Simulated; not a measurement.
# Optical response of GeS, part 2 of 2

Aim: the dielectric function of GeS, and the optical constants that follow from it.

DFT, PBEsol, plane-wave PAW, default files, scalar-relativistic, independent-particle optical response without local fields.

So far. Step 2 (Ground state and bands): There is a gap, 1.05 eV on the path, so no carriers' term is needed. The cell is left with a pressure of -1.0 GPa and forces up to 0.08 eV/Å, as it stands unrelaxed at this level.

## (3) Spectrum (continued)

The reflectivity at normal incidence has structure finer than the step of the table below, so its rows give means over 1 eV, whole bins alone (the curve runs from 0 to 14 eV). Peaks (eV: height): E ∥ x 2.2: 49.1, 4.1: 54.6, 6.3: 58.6, 12.9: 56.6; E ∥ y 2.5: 50.9, 4.7: 57.1, 6.3: 63.9, 9.6: 51.1, 13.2: 57.2; E ∥ z 4.7: 58.5, 5.9: 57.5, 7.1: 56.9, 8.9: 39.9, 9.7: 47.3, 12.6: 56.9.

The reflectivity at normal incidence by photon energy; means over each step:

| photon energy (eV) | E ∥ x (%) | E ∥ y (%) | E ∥ z (%) |
| --- | --- | --- | --- |
| 1 | 38.3 | 37.2 | 36.8 |
| 2 | 46.9 | 45.9 | 42.4 |
| 3 | 42.1 | 49.1 | 45.5 |
| 4 | 49.5 | 50.4 | 53.6 |
| 5 | 50.4 | 54.2 | 55.0 |
| 6 | 57.5 | 60.4 | 55.6 |
| 7 | 52.2 | 59.8 | 54.4 |
| 8 | 48.2 | 54.7 | 45.5 |
| 9 | 42.0 | 49.9 | 38.3 |
| 10 | 46.3 | 48.6 | 41.7 |
| 11 | 52.9 | 50.2 | 42.3 |
| 12 | 52.7 | 55.1 | 52.0 |
| 13 | 55.8 | 56.1 | 54.9 |

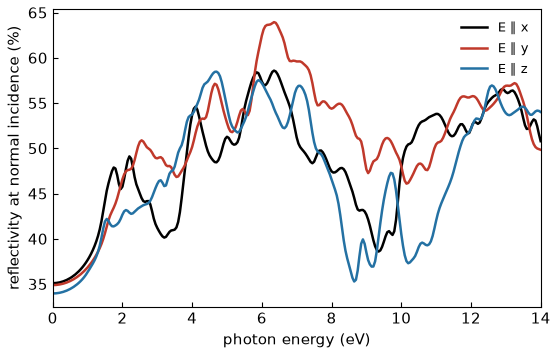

Reflectivity at normal incidence, plotted against photon energy.

The refractive index n and extinction k by photon energy:

| photon energy (eV) | n, E ∥ x | k, E ∥ x | n, E ∥ y | k, E ∥ y |
| --- | --- | --- | --- | --- |
| 0 | 3.91 | 0 | 3.89 | 0 |
| 2 | 4.77 | 1.37 | 5.20 | 0.706 |
| 4 | 3.81 | 3.13 | 3.65 | 2.77 |
| 6 | 1.47 | 2.77 | 1.55 | 3.16 |
| 8 | 0.959 | 1.86 | 0.821 | 1.97 |
| 10 | 0.861 | 1.77 | 0.644 | 1.50 |
| 12 | 0.461 | 1.31 | 0.397 | 1.28 |
| 14 | 0.315 | 0.912 | 0.317 | 0.892 |

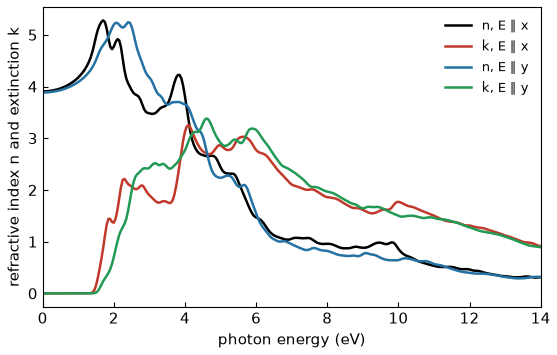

Refractive index n and extinction k, plotted against photon energy.

The loss function −Im 1/ε at q → 0 by energy loss; read off at these points:

| energy loss (eV) | E ∥ x | E ∥ y | E ∥ z |
| --- | --- | --- | --- |
| 0.0 | 0 | 0 | 0 |
| 1.0 | 0 | 0 | 1.1e-4 |
| 2.0 | 0.0215 | 0.00968 | 0.0170 |
| 3.0 | 0.0535 | 0.0373 | 0.0313 |
| 4.0 | 0.0404 | 0.0458 | 0.0424 |
| 5.0 | 0.0698 | 0.0717 | 0.0767 |
| 6.0 | 0.0840 | 0.0637 | 0.0902 |
| 7.0 | 0.144 | 0.106 | 0.118 |
| 8.0 | 0.186 | 0.156 | 0.218 |
| 9.0 | 0.248 | 0.232 | 0.267 |
| 9.2 | 0.269 | 0.222 | 0.263 |
| 10.0 | 0.203 | 0.272 | 0.319 |
| 11.0 | 0.248 | 0.276 | 0.286 |
| 12.0 | 0.324 | 0.317 | 0.286 |
| 13.0 | 0.399 | 0.409 | 0.392 |
| 14.0 | 0.664 | 0.705 | 0.537 |

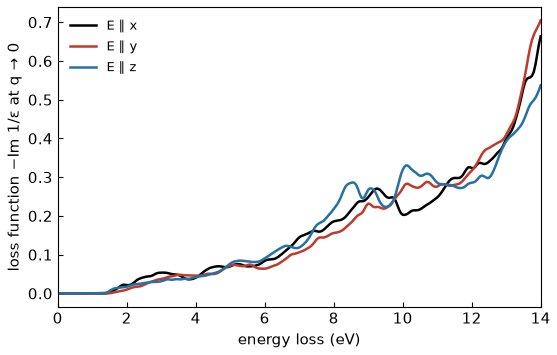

Loss function −Im 1/ε at q → 0, plotted against energy loss.

At chosen wavelengths:

| wavelength (nm) | n x | k x | R (%) x | 1/α x | n y | k y | R (%) y | 1/α y |
| --- | --- | --- | --- | --- | --- | --- | --- | --- |
| 1550 | 4.06 | 0.000 | 36.6 | over 1 mm | 4.01 | 0.000 | 36.1 | over 1 mm |
| 1064 | 4.31 | 0.000 | 38.9 | 248 µm | 4.18 | 0.000 | 37.7 | over 1 mm |
| 532 | 4.22 | 2.183 | 47.2 | 19 nm | 5.19 | 1.404 | 48.5 | 30 nm |
| 450 | 3.73 | 2.079 | 44.1 | 17 nm | 4.53 | 2.368 | 49.9 | 15 nm |
| 405 | 3.47 | 1.857 | 40.8 | 17 nm | 4.11 | 2.471 | 49.0 | 13 nm |
| 308 | 3.69 | 3.178 | 54.0 | 7.7 nm | 3.64 | 2.808 | 50.5 | 8.7 nm |
| 193 | 1.16 | 2.549 | 58.3 | 6.0 nm | 1.08 | 2.757 | 63.7 | 5.6 nm |

Rows near the edge hang on the gap, which this functional as a rule makes too small, and phonon-assisted absorption is left out.

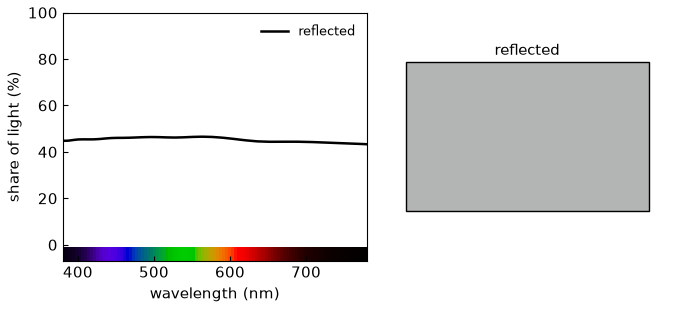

Light reflected across the visible range, with the colour that it makes of daylight (sRGB).

A polished face would reflect 46 % of daylight and look light grey (CIE x = 0.311, y = 0.330 under D65).

The f-sum over the summed bands holds 37.8 of the cell's 80 electrons outside the frozen cores, 48 of which lie in bands more than 12 eV below the Fermi level, whose transitions come at higher energies. Up to 14 eV the strength has a mean oscillator energy of 4.4 eV, close to the main peak.

## (4) What came out

```yaml
gap_on_the_path: 1.05 eV
least_direct_gap_on_the_path: 1.05 eV
electronic_dielectric_constant_eps_infinity_mean_over_x_y_and_z_by_symmetry_where_fewer_were_run_independent_particles: 14.9
absorption_onset_first_axis_alpha_over_1e4_cm_minus1_or_the_direct_gap_if_that_lies_higher: 1.45 eV
main_peak_of_im_epsilon_first_axis: 3.98 eV
photocurrent_from_vertical_transitions_in_a_film_500_nm_thick_on_a_perfect_mirror_two_passes_am1p5g_no_front_reflection_all_carriers_collected: 30.5 mA/cm²
```

What this shows: At this level (PBEsol, independent particles) GeS has a mean ε∞ = 14.9 and n = 4.06 at 1550 nm (E ∥ x); absorption sets in near 1.5 eV, and Im ε peaks at 4.0 eV (E ∥ x). The gap on the path is direct, 1.05 eV. The absorption coefficient passes 10⁴ cm⁻¹ only at 1.45 eV, 0.40 eV above the least direct gap: the lowest transitions are weak or forbidden for this polarisation, or few states take part. Distinct maxima of Im ε, read by a parabola through the highest points, lie at 1.85 eV (14), 2.24 eV (20) and 3.98 eV (24) for E ∥ x. The static values by axis are 15.26 (x), 15.10 (y), 14.39 (z). The f-sum over the summed bands holds 37.8 of the cell's 80 electrons outside the frozen cores, 48 of which lie in bands more than 12 eV below the Fermi level, whose transitions come at higher energies. Up to 14 eV the strength has a mean oscillator energy of 4.4 eV, close to the main peak. A polished face would reflect 46 % of daylight and look light grey (CIE x = 0.311, y = 0.330 under D65). Excitons and phonon-assisted transitions are missing, and so are local fields; PBEsol gaps are as a rule too small, which pulls the onset down and ε∞ up. In the base run ε includes the program's bounded estimate of what the bands above those summed add.

What the underlying runs cost (PBEsol, GeS, 8 atoms, k-mesh 3×7×6, cutoff 420 eV), all on 4 threads of Intel Xeon at 2.50GHz (Skylake/Cascade Lake), shared host:

| run | dense mesh | wall time |
| --- | --- | --- |
| SCF and bands | – | 14 s |
| SCF and optical response | 2×6×6 | 2.2 min |

[Logs are printed without paths, hosts, clocks, repeated set-up lines and the standing remarks that a program may print on its own settings, such as how far it seeks lower states.]

[Hosts, paths, dates, database ids (printed as entryN), source tags and the programs' standing remarks are cut or masked in the printed files.]
